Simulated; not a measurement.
System: SrZn₂As₂, space group P-3m1 (No. 164).

Structure:
```yaml
crystal:
  lattice:
    - [4.21565, 0.00000, 0.00000]
    - [-2.10782, 3.65086, 0.00000]
    - [0.00000, 0.00000, 7.26710]
  atoms:
    - { symbol: Sr, position: [0.00000, 0.00000, 0.00000] }
    - { symbol: Zn, position: [0.66667, 0.33333, 0.37158] }
    - { symbol: Zn, position: [0.33333, 0.66667, 0.62842] }
    - { symbol: As, position: [0.66667, 0.33333, 0.72790] }
    - { symbol: As, position: [0.33333, 0.66667, 0.27210] }
```

Method: Born effective charges by linear response at the zone centre, in units of the proton charge, Cartesian axes of the given cell; DFT, PBE, plane waves, PAW. Level: PBE, no spin polarisation.

- periodic directions: 3
- potentials: PAW
- wave cutoff: 420 eV
- k mesh: 6×6×4

Describe the result: the mean Born effective charge of each atom. The cases: Sr; Zn 1; Zn 2; As 1; As 2.

As 1 and As 2 share the largest size, 3.28 e, and the charges add up to 0.00 e. Sr is the most anisotropic: its diagonal components run from 2.20 to 3.81 e.

| atom | mean Born effective charge (e) | Born charge xx (e) | Born charge zz (e) |
| --- | --- | --- | --- |
| Sr | 2.74 | 2.200 | 3.811 |
| Zn 1 | 1.91 | 2.107 | 1.520 |
| Zn 2 | 1.91 | 2.107 | 1.520 |
| As 1 | −3.28 | −3.207 | −3.426 |
| As 2 | −3.28 | −3.207 | −3.426 |

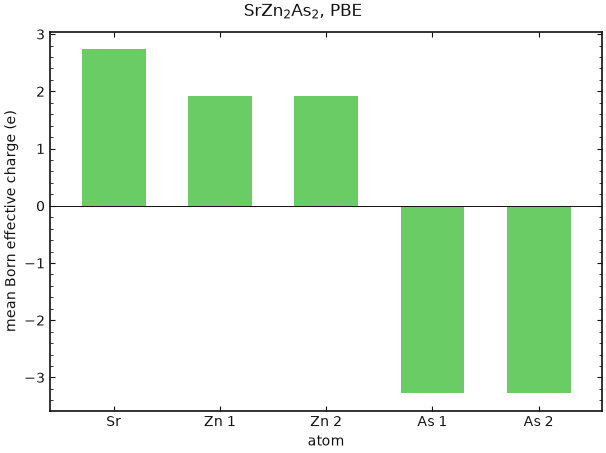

Run time: the run behind this (5 atoms in its input) took 2.9 min on 4 threads of Arm Neoverse V2, with a peak memory of 3.9 GiB. The command was `dft run input.yaml --threads 4 --pin off --max-ram 5529MiB --backend cpu --events-out ev --progress --plain --runs-dir out`. The host was shared, and the program was a development build.
